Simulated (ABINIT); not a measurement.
# CaSe (Fm-3m): G0W0 with and without spin-orbit coupling

Is the spin-orbit change of the gap of CaSe (Fm-3m) the same in DFT and in GW?

Method: PBE and many-body steps on it, plane waves, in ABINIT 10.8.3.

The database entry behind the starting cell differs from later determinations by our own check (0.1 to 0.3 % short, probably kX units), so it need not match the best structure at ambient conditions.

## (1) Starting point

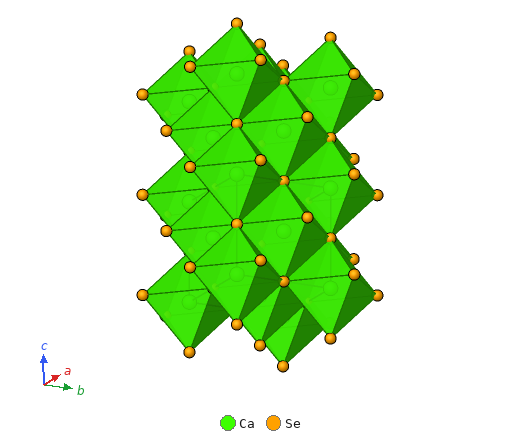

Start, viewed from a free direction; calcium green, selenium orange. 1×1×2 cells are drawn. This picture shows the conventional cell, with its axes. Some periodic images of atoms are drawn too.

The cell and positions come from the Crystallography Open Database and are kept as given unless a step says otherwise.

## (2) Empty states on the mesh, 4×4×4 mesh, 69 bands

This step: ABINIT 10.8.3; DFT, PBE, plane waves, norm-conserving pseudopotentials.

The sums over transitions need many empty states on a uniform mesh; this step solves for them.

Input file run.abi:

```
acell 3*1.0 Angstrom
rprim 
  -0.000000000000 2.956000000000 2.956000000000
  2.956000000000 -0.000000000000 2.956000000000
  2.956000000000 2.956000000000 -0.000000000000
ntypat 2
znucl 20 34
natom 2
typat 1 2
xred 
  0.000000000000 0.000000000000 0.000000000000
  0.500000000000 0.500000000000 0.500000000000
pp_dirpath "pseudos"
pseudos "Ca.upf, Se.upf"
ecut 48
ngkpt 4 4 4
nshiftk 1
shiftk 0 0 0
kptopt 1
chksymbreak 0
iscf -2
irdden 1
istwfk *1
nband 69
nbdbuf 6
tolwfr 1e-09
nstep 60
prtvol 0
indata_prefix "in"
outdata_prefix "out"
tmpdata_prefix "tmp"
```

Command:

```
$ OMP_NUM_THREADS=1 mpirun -n 4 abinit run.abi > log
```

Numbers of over 12 decimals in the logs are rounded to 6 here.

Log:

```text
.Version 10.8.3 of ABINIT. v10.8.2 released Aug 2026.

 Symmetries : space group Fm -3 m (#225); Bravais cF (face-center cubic)
[... echo of the input left out ...]
== DATASET  1 ==================================================================
-   mpi_nproc: 4, omp_nthreads: 1 (-1 if OMP is not activated)

--- !DatasetInfo
iteration_state: {dtset: 1, }
dimensions: {natom: 2, nkpt: 8, mband: 69, nsppol: 1, nspinor: 1, nspden: 1, mpw: 5577, }
cutoff_energies: {ecut:  48.0, pawecutdg:  -1.0, }
[...]
1.55606    1.55606    1.55606    1.62761    1.64145    1.64448    1.64448    1.64448
   1.64557    1.64557    1.64557    1.69078    1.69078    1.70857    1.70857    1.70859
   1.75374    1.75374    1.75375    1.77813    1.77813
 prteigrs : prtvol=0 or 1, do not print more k-points.

== END DATASET(S) ==============================================================
================================================================================

 -outvars: echo values of variables after computation  --------
            nband          69
             nkpt           8
          spgroup         225
 [... the other variables as echoed above ...]

 Calculation completed.
```

The job ended after 35 s (4 MPI ranks of Arm Neoverse N1, shared host; peak memory 0.33 GiB; 2.3 min of CPU time).

Numbers from this step:

```yaml
gap: 2.028 eV
k_of_the_valence_top: 0, 0, 0
k_of_the_conduction_bottom: 0.5, 0.5, 0
least_direct_gap: 2.963 eV
k_points_computed: 8
lowest_point_of_the_top_converged_band_above_the_valence_top: 41.68 eV
```

On this mesh the gap is 2.028 eV.

The density comes from a self-consistent run that is not shown.

## (3) Screening, 4×4×4 mesh, 63 bands, screening to 119.7 eV

The RPA dielectric matrix is built and inverted for each q.

This step: RPA screening on PBE, plane waves, norm-conserving pseudopotentials.

run.abi: that of step 2 with these lines changed.

```diff
@@ -20,10 +20,11 @@
 chksymbreak 0
-iscf -2
-irdden 1
 istwfk *1
-nband 69
-nbdbuf 6
-tolwfr 1e-09
-nstep 60
-prtvol 0
+occopt 1
+irdwfk 1
+optdriver 3
+nband 63
+ecuteps 4.4
+inclvkb 0
+awtr 1
+symchi 1
 indata_prefix "in"
```

Log:

```text
.Version 10.8.3 of ABINIT. v10.8.2 released Aug 2026.

 Symmetries : space group Fm -3 m (#225); Bravais cF (face-center cubic)
[... echo of the input left out ...]
== DATASET  1 ==================================================================
-   mpi_nproc: 4, omp_nthreads: 1 (-1 if OMP is not activated)

--- !DatasetInfo
iteration_state: {dtset: 1, }
dimensions: {natom: 2, nkpt: 8, mband: 63, nsppol: 1, nspinor: 1, nspden: 1, mpw: 5577, }
cutoff_energies: {ecut:  48.0, pawecutdg:  -1.0, }
electrons: {nelect:   3.40000000E+01, charge:   0.00000000E+00, occopt:   1.00000000E+00, tsmear:   1.00000000E-02, }

 SCREENING: Calculation of the susceptibility and dielectric matrices

 Based on a program developped by R.W. Godby, V. Olevano, G. Onida, and L. Reining.
 Incorporated in ABINIT by V. Olevano, G.-M. Rignanese, and M. Torrent.
.Using double precision arithmetic ; gwpc =  8

[... cell and pseudopotentials left out ...]
--------------------------------------------------------------------------------

 ==== K-mesh for the wavefunctions ====
 Number of points in the irreducible wedge :     8
[... list of points left out ...]
 Together with 48 symmetry operations and time-reversal symmetry
 yields    64 points in the full Brillouin Zone.

 ==== Q-mesh for the screening function ====
 Number of points in the irreducible wedge :     8
[... list of points left out ...]
 Together with 48 symmetry operations and time-reversal symmetry
 yields    64 points in the full Brillouin Zone.

 setmesh: FFT mesh size selected  =    32x   32x   32
          total number of points  =        32768

 vcoul_init : cutoff-mode = AUXILIARY_FUNCTION
 q-points for optical limit:   1
     1)      0.000010    0.000020    0.000030

- screening: taking advantage of time-reversal symmetry
- Maximum band index for partially occupied states nbvw = 17
- Remaining bands to be divided among processors   nbcw = 46
- Number of bands treated by each node ~11

 Number of electrons calculated from density =   34.0000; Expected =   34.0000
 average of density, n =  0.097530
 r_s =    1.3477
 omega_plasma =   30.1249 [eV]

 calculating chi0 at frequencies [eV] :
  1    0.000000E+00    0.000000E+00
  2    0.000000E+00    3.012487E+01

--------------------------------------------------------------------------------
  q-point number  1        q = ( 0.000000, 0.000000, 0.000000) [r.l.u.]
--------------------------------------------------------------------------------
[... chi0 elements left out ...]
 For q-point:  0.000010 0.000020 0.000030
  dielectric constant =   6.5628
  dielectric constant without local fields =   7.7623

  Average fulfillment of the sum rule on Im[epsilon] for q-point    1 :     33.16  [%]
[... wings left out ...]
  q-point number  2        q = ( 0.250000, 0.000000, 0.000000) [r.l.u.]
--------------------------------------------------------------------------------
[... chi0 elements left out ...]
  Average fulfillment of the sum rule on Im[epsilon] for q-point    2 :     40.43  [%]

 [... 6 further q-points ...]
```

It took 38 s on 4 MPI ranks; peak memory 0.88 GiB; 2.5 min of CPU time.

Numbers from this step:

```yaml
eps_infinity_with_local_fields_on_this_mesh_along_the_program_s_q_direction: 6.563
the_same_without_local_fields: 7.762
plasma_frequency: 30.12 eV
plane_waves_in_the_screening_matrix: 169
```

Local fields lower ε∞ by 15 %. On a Γ-centred mesh this coarse the value itself is usually too large, while a short band sum pulls it down.

## (4) Scalar-relativistic

The self-energy is evaluated for the states that the input lists, and the levels follow from it, in one-shot runs by the linearised quasiparticle equation.

This step: G0W0 on PBE, plane waves, norm-conserving pseudopotentials.

run.abi: that of step 3 with these lines changed.

```diff
@@ -23,8 +23,17 @@
 irdwfk 1
-optdriver 3
+optdriver 4
 nband 63
+gwcalctyp 0
+ecutsigx 48
+symsigma 1
+nkptgw 2
+kptgw 
+  0.0000000000 0.0000000000 0.0000000000
+  0.5000000000 0.5000000000 0.0000000000
+bdgw 
+  15 21
+  16 19
 ecuteps 4.4
-inclvkb 0
-awtr 1
-symchi 1
+irdscr 1
+ppmodel 1
 indata_prefix "in"
```

Log:

```text
.Version 10.8.3 of ABINIT. v10.8.2 released Aug 2026.

 Symmetries : space group Fm -3 m (#225); Bravais cF (face-center cubic)
[... echo of the input left out ...]
== DATASET  1 ==================================================================
-   mpi_nproc: 4, omp_nthreads: 1 (-1 if OMP is not activated)

--- !DatasetInfo
iteration_state: {dtset: 1, }
dimensions: {natom: 2, nkpt: 8, mband: 63, nsppol: 1, nspinor: 1, nspden: 1, mpw: 5577, }
cutoff_energies: {ecut:  48.0, pawecutdg:  -1.0, }
electrons: {nelect:   3.40000000E+01, charge:   0.00000000E+00, occopt:   1.00000000E+00, tsmear:   1.00000000E-02, }

 SIGMA: Calculation of the GW corrections

 Based on a program developped by R.W. Godby, V. Olevano, G. Onida, and L. Reining.
 Incorporated in ABINIT by V. Olevano, G.-M. Rignanese, and M. Torrent.
.Using double precision arithmetic ; gwpc =  8

[... cell and pseudopotentials left out ...]
--------------------------------------------------------------------------------

 ==== K-mesh for the wavefunctions ====
 Number of points in the irreducible wedge :     8
[... list of points left out ...]
 Together with 48 symmetry operations and time-reversal symmetry
 yields    64 points in the full Brillouin Zone.

 ==== Q-mesh for screening function ====
 Number of points in the irreducible wedge :     8
[... list of points left out ...]
 Together with 48 symmetry operations and time-reversal symmetry
 yields    64 points in the full Brillouin Zone.

 vcoul_init : cutoff-mode = AUXILIARY_FUNCTION
 q-points for optical limit:   1
     1)      0.000010    0.000020    0.000030
 setmesh: FFT mesh size selected  =    50x   50x   50
          total number of points  =       125000

 Number of electrons calculated from density =   34.0000; Expected =   34.0000
 average of density, n =  0.097530
 r_s =    1.3477
 omega_plasma =   30.1249 [eV]

 === KS Band Gaps ===
  >>>> For spin  1
   Minimum direct gap =   2.9629 [eV], located at k-point      :   0.5000  0.5000  0.0000
   Fundamental gap    =   2.0283 [eV], Top of valence bands at :   0.0000  0.0000  0.0000
                                       Bottom of conduction at :   0.5000  0.5000  0.0000
 SIGMA fundamental parameters:
 PLASMON POLE MODEL  1
 number of plane-waves for SigmaX                 5577
 number of plane-waves for SigmaC and W            169
 number of plane-waves for wavefunctions          5577
 number of bands                                    63
 number of independent spin polarizations            1
 number of spinorial components                      1
 number of k-points in IBZ                           8
 number of q-points in IBZ                           8
 number of symmetry operations                      48
 number of k-points in BZ                           64
 number of q-points in BZ                           64
 number of frequencies for dSigma/dE                 9
 frequency step for dSigma/dE [eV]                0.25
 number of omega for Sigma on real axis              0
 max omega for Sigma on real axis  [eV]           0.00
 zcut for avoiding poles [eV]                     0.10

 EPSILON^-1 parameters (SCR file):
 dimension of the eps^-1 matrix on file            169
 dimension of the eps^-1 matrix used               169
 number of plane-waves for wavefunctions          5577
 number of bands                                    63
 number of q-points in IBZ                           8
 number of frequencies                               2
 number of real frequencies                          1
 number of imag frequencies                          1

 matrix elements of self-energy operator (all in [eV])

 Perturbative Calculation

--- !SelfEnergy_ee
iteration_state: {dtset: 1, }
kpoint     : [   0.000,    0.000,    0.000, ]
spin       : 1
KS_gap     :    3.355
QP_gap     :    4.321
Delta_QP_KS:    0.967
data: !SigmaeeData |
     Band     E0 <VxcDFT>   SigX SigC(E0)      Z dSigC/dE  Sig(E)    E-E0       E
       15   4.816 -14.110 -16.674   1.961   0.808  -0.237 -14.598  -0.488   4.328
       16   4.816 -14.110 -16.674   1.961   0.808  -0.237 -14.598  -0.488   4.328
       17   4.816 -14.110 -16.674   1.961   0.808  -0.237 -14.598  -0.488   4.328
       18   8.170 -10.368  -6.204  -3.588   0.831  -0.203  -9.889   0.479   8.649
       19   8.524 -12.106  -6.166  -4.114   0.818  -0.223 -10.613   1.493  10.017
       20   8.524 -12.106  -6.166  -4.114   0.818  -0.223 -10.613   1.493  10.017
       21   8.524 -12.106  -6.166  -4.114   0.818  -0.223 -10.613   1.493  10.017

--- !SelfEnergy_ee
iteration_state: {dtset: 1, }
kpoint     : [   0.500,    0.500,    0.000, ]
spin       : 1
KS_gap     :    2.963
QP_gap     :    4.539
Delta_QP_KS:    1.576
data: !SigmaeeData |
     Band     E0 <VxcDFT>   SigX SigC(E0)      Z dSigC/dE  Sig(E)    E-E0       E
       16   3.881 -13.292 -16.275   2.151   0.805  -0.243 -13.962  -0.669   3.212
       17   3.881 -13.292 -16.275   2.151   0.805  -0.243 -13.962  -0.669   3.212
       18   6.844 -10.081  -5.392  -3.593   0.827  -0.210  -9.174   0.906   7.750
       19   9.854 -15.028  -8.155  -4.212   0.811  -0.233 -12.869   2.159  12.013

== END DATASET(S) ==============================================================
================================================================================

 -outvars: echo values of variables after computation  --------
           etotal      0.0000000000E+00
            nband          63
             nkpt           8
          spgroup         225
 [... the other variables as echoed above ...]

 Calculation completed.
```

The job ended after 11 s (4 MPI ranks; peak memory 1.1 GiB).

Numbers from this step:

| Property | Result |
| --- | --- |
| G0W0 gap on the points computed | 3.422 eV |
| starting gap on the mesh | 2.028 eV |
| k of the valence top | 0, 0, 0 |
| k of the conduction bottom | 0.5, 0.5, 0 |
| Z at the valence top | 0.808 |
| Z at the conduction bottom | 0.827 |
| least direct G0W0 gap on the computed points | 4.321 eV |

The gap on the mesh goes from 2.03 eV to 3.42 eV, a correction of +1.39 eV.

## (5) Empty states on the mesh, 4×4×4 mesh, 138 bands

This step: DFT, PBE with spin-orbit coupling, plane waves, norm-conserving pseudopotentials.

run.abi: that of step 4 with these lines changed.

```diff
@@ -15,2 +15,3 @@
 ecut 48
+nspinor 2
 ngkpt 4 4 4
@@ -20,20 +21,10 @@
 chksymbreak 0
+iscf -2
+irdden 1
 istwfk *1
-occopt 1
-irdwfk 1
-optdriver 4
-nband 63
-gwcalctyp 0
-ecutsigx 48
-symsigma 1
-nkptgw 2
-kptgw 
-  0.0000000000 0.0000000000 0.0000000000
-  0.5000000000 0.5000000000 0.0000000000
-bdgw 
-  15 21
-  16 19
-ecuteps 4.4
-irdscr 1
-ppmodel 1
+nband 138
+nbdbuf 12
+tolwfr 1e-09
+nstep 60
+prtvol 0
 indata_prefix "in"
```

Log:

```text
.Version 10.8.3 of ABINIT. v10.8.2 released Aug 2026.

 Symmetries : space group Fm -3 m (#225); Bravais cF (face-center cubic)
[... echo of the input left out ...]
== DATASET  1 ==================================================================
-   mpi_nproc: 4, omp_nthreads: 1 (-1 if OMP is not activated)

--- !DatasetInfo
iteration_state: {dtset: 1, }
dimensions: {natom: 2, nkpt: 8, mband: 138, nsppol: 1, nspinor: 2, nspden: 1, mpw: 5577, }
cutoff_energies: {ecut:  48.0, pawecutdg:  -1.0, }
[...]
1.69090    1.69090    1.70483    1.70483    1.71045    1.71045    1.71046    1.71046
   1.75372    1.75372    1.75372    1.75372    1.75373    1.75373    1.77812    1.77812
   1.77812    1.77812
 prteigrs : prtvol=0 or 1, do not print more k-points.

== END DATASET(S) ==============================================================
================================================================================

 -outvars: echo values of variables after computation  --------
            nband         138
             nkpt           8
          spgroup         225
 [... the other variables as echoed above ...]

 Calculation completed.
```

The job ended after 3.1 min (4 MPI ranks; peak memory 0.55 GiB; 12 min of CPU time).

Numbers from this step:

```
gap                                                           : 1.892 eV
k of the valence top                                          : 0, 0, 0
k of the conduction bottom                                    : 0.5, 0.5, 0
least direct gap                                              : 2.847 eV
k points computed                                             : 8
lowest point of the top converged band, above the valence top : 41.59 eV
```

On this mesh the gap is 1.892 eV.

The density comes from a self-consistent run that is not shown, made with spin-orbit coupling and fully relativistic files.

## (6) Screening, 4×4×4 mesh, 126 bands, screening to 119.7 eV

This step: RPA screening on PBE with spin-orbit coupling, plane waves, norm-conserving pseudopotentials.

run.abi: that of step 5 with these lines changed.

```diff
@@ -21,10 +21,11 @@
 chksymbreak 0
-iscf -2
-irdden 1
 istwfk *1
-nband 138
-nbdbuf 12
-tolwfr 1e-09
-nstep 60
-prtvol 0
+occopt 1
+irdwfk 1
+optdriver 3
+nband 126
+ecuteps 4.4
+inclvkb 0
+awtr 1
+symchi 1
 indata_prefix "in"
```

Log:

```text
.Version 10.8.3 of ABINIT. v10.8.2 released Aug 2026.

 Symmetries : space group Fm -3 m (#225); Bravais cF (face-center cubic)
[... echo of the input left out ...]
== DATASET  1 ==================================================================
-   mpi_nproc: 4, omp_nthreads: 1 (-1 if OMP is not activated)

--- !DatasetInfo
iteration_state: {dtset: 1, }
dimensions: {natom: 2, nkpt: 8, mband: 126, nsppol: 1, nspinor: 2, nspden: 1, mpw: 5577, }
cutoff_energies: {ecut:  48.0, pawecutdg:  -1.0, }
electrons: {nelect:   3.40000000E+01, charge:   0.00000000E+00, occopt:   1.00000000E+00, tsmear:   1.00000000E-02, }

 SCREENING: Calculation of the susceptibility and dielectric matrices

 Based on a program developped by R.W. Godby, V. Olevano, G. Onida, and L. Reining.
 Incorporated in ABINIT by V. Olevano, G.-M. Rignanese, and M. Torrent.
.Using double precision arithmetic ; gwpc =  8

[... cell and pseudopotentials left out ...]
--------------------------------------------------------------------------------

 ==== K-mesh for the wavefunctions ====
 Number of points in the irreducible wedge :     8
[... list of points left out ...]
 Together with 48 symmetry operations and time-reversal symmetry
 yields    64 points in the full Brillouin Zone.

 ==== Q-mesh for the screening function ====
 Number of points in the irreducible wedge :     8
[... list of points left out ...]
 Together with 48 symmetry operations and time-reversal symmetry
 yields    64 points in the full Brillouin Zone.

 setmesh: FFT mesh size selected  =    32x   32x   32
          total number of points  =        32768

 vcoul_init : cutoff-mode = AUXILIARY_FUNCTION
 q-points for optical limit:   1
     1)      0.000010    0.000020    0.000030

- screening: taking advantage of time-reversal symmetry
- Maximum band index for partially occupied states nbvw = 34
- Remaining bands to be divided among processors   nbcw = 92
- Number of bands treated by each node ~23

 Number of electrons calculated from density =   34.0000; Expected =   34.0000
 average of density, n =  0.097530
 r_s =    1.3477
 omega_plasma =   30.1249 [eV]

 calculating chi0 at frequencies [eV] :
  1    0.000000E+00    0.000000E+00
  2    0.000000E+00    3.012487E+01

--------------------------------------------------------------------------------
  q-point number  1        q = ( 0.000000, 0.000000, 0.000000) [r.l.u.]
--------------------------------------------------------------------------------
[... chi0 elements left out ...]
 For q-point:  0.000010 0.000020 0.000030
  dielectric constant =   6.5878
  dielectric constant without local fields =   7.7886

  Average fulfillment of the sum rule on Im[epsilon] for q-point    1 :     33.16  [%]
[... wings left out ...]
  q-point number  2        q = ( 0.250000, 0.000000, 0.000000) [r.l.u.]
--------------------------------------------------------------------------------
[... chi0 elements left out ...]
  Average fulfillment of the sum rule on Im[epsilon] for q-point    2 :     40.48  [%]

 [... 6 further q-points ...]
```

Wall time 5.2 min (4 MPI ranks); peak memory 2.5 GiB; 21 min of CPU time.

Numbers from this step:

| Item | Value |
| --- | --- |
| ε∞ with local fields, on this mesh, along the program's q direction | 6.588 |
| the same without local fields | 7.789 |
| plasma frequency | 30.12 eV |
| plane waves in the screening matrix | 169 |

[end of part 1 of 2]

[Paths, hosts, dates, memory and timing lines, banners, echoed tables and standing remarks are left out of the program output.]

[Logs are printed without paths, hosts, clocks, repeated set-up lines and the standing remarks that a program may print on its own settings, such as how far it seeks lower states.]

[Runs of the session that timed out or met a known fault of the program may be left out.]

[Hosts, paths, dates, database ids (printed as entryN), source tags and the programs' standing remarks are cut or masked in the printed files.]

[G0W0 gaps are taken among the corrected bands and points alone; a level outside them can change the order at an edge.]

[Where the unnamed code stands beside ABINIT at settings called matched, ABINIT's density can come from a denser mesh and the files from another edition; pairs whose starting gaps differed by over 0.03 eV were left out, so agreement reads better than it is.]
